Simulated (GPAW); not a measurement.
Consider KPF6 (R-3).

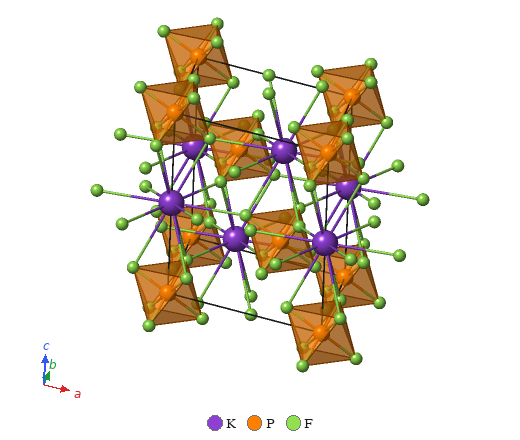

The structure (potassium purple, phosphorus orange, fluorine green). Some periodic images of atoms are drawn too.

```xyz
8
Lattice="3.5593 2.0549 2.3276 -3.5593 2.0549 2.3276 0.0000 -4.1099 2.3276" Properties=species:S:1:pos:R:3 pbc="T T T"
K     0.0000    0.0000    3.4914
P     0.0000    0.0000    0.0000
F     2.5081    1.2616    3.2690
F     2.3466   -1.5413    3.7138
F     0.1615    2.8029    3.7138
F    -2.5081   -1.2616    3.7138
F    -0.1615   -2.8029    3.2690
F    -2.3466    1.5413    3.2690
```

Absorber: atom 2, with 6 F at 1.62 Å (octahedral, site symmetry -3). Method: GPAW, LDA, full core hole (charged cell), 24-atom cell with 7.0 Å between holes, 3×3×3 k points, dipole transitions, Gaussian full width 0.9 eV up to 4 eV, rising linearly to 3.5 eV at 25 eV.

Q: Predict the near-edge structure at the P K edge.

Main maxima up to 24 eV above the zero (height): 4.1 eV (15.57) and 7.5 eV (0.67). A K edge sees empty p states on the absorber. The total-energy difference plus the lowest empty eigenvalue puts the zero at 2154.86 eV. One term is added: -15.84 eV, since the hole is spin-paired here and a spin-polarised one costs that much less in the free atom (computed apart). The photon energy is then 2139.02 eV. The functional and the charged cell's background leave an error in such absolute values: in the free atom LDA prices this hole 8.5 eV below PBE (computed apart), and PBE is itself good to a few eV.

The P K spectrum (energy from the lowest empty level; intensity scaled to a mean of 1 over the first 20 eV; polarised curves are means over the symmetry-equivalent atoms):

```tsv
E (eV)	isotropic	ε ⊥ c	ε ∥ c
-2.0	0.00	0.00	0.00
-0.5	0.00	0.00	0.00
1.0	0.00	0.00	0.00
2.5	0.01	0.01	0.01
4.0	15.51	15.69	15.15
5.5	0.31	0.26	0.41
7.0	0.64	0.74	0.42
8.5	0.41	0.34	0.54
10.0	0.11	0.11	0.12
11.5	0.07	0.07	0.07
13.0	0.08	0.09	0.06
14.5	0.14	0.14	0.15
16.0	0.26	0.22	0.34
17.5	0.27	0.28	0.26
19.0	0.24	0.25	0.21
20.5	0.26	0.25	0.27
22.0	0.33	0.35	0.31
23.5	0.37	0.40	0.31
25.0	0.30	0.32	0.27
26.5	0.25	0.25	0.25
28.0	0.27	0.26	0.27
29.5	0.32	0.31	0.32
31.0	0.36	0.34	0.41
```

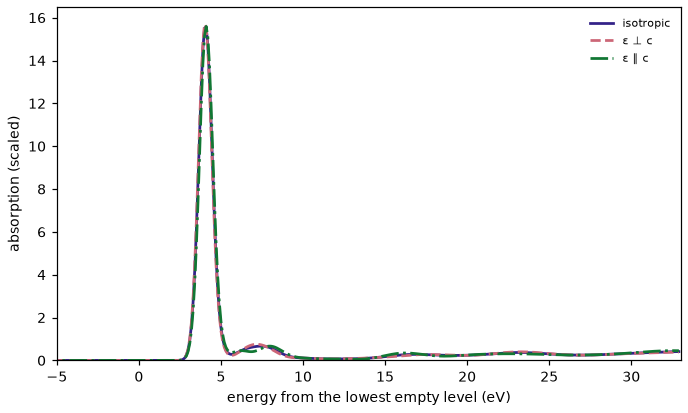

The P K edge.

The mesh is coarse (0.34 Å⁻¹ between points), so small maxima may be mesh ripples. The structure is a computed Materials Project entry and may be a hypothetical form.

Measured cost of the runs behind these results (GPAW, LDA, KPF6, cutoff 500 eV), all on 4 MPI ranks of Arm Neoverse V2, shared host:

| run | atoms | k-mesh | spectrum's k-mesh | empty bands | core hole | wall time |
| --- | --- | --- | --- | --- | --- | --- |
| SCF | 8 | 6×6×6 | – | – | – | 41 s |
| core-level spectrum | 24 | 2×2×2 | 3×3×3 | 185 | FCH | 6.6 min |

[Banner, clock and machine lines of the logs are left out without a mark of their own.]

[Logs are printed without paths, hosts, clocks, repeated set-up lines and the standing remarks that a program may print on its own settings, such as how far it seeks lower states.]

[Hosts, paths, dates, database ids (printed as entryN), source tags and the programs' standing remarks are cut or masked in the printed files.]

[Lists of maxima count a maximum above −3 eV only where it reaches 4 % of the highest in the window and stands out from its surroundings by 2 % of it (1.5 % where it reaches 55 %); shoulders and weaker maxima are passed over, and of the rest the first, up to two pre-edge ones and the few strongest are named.]
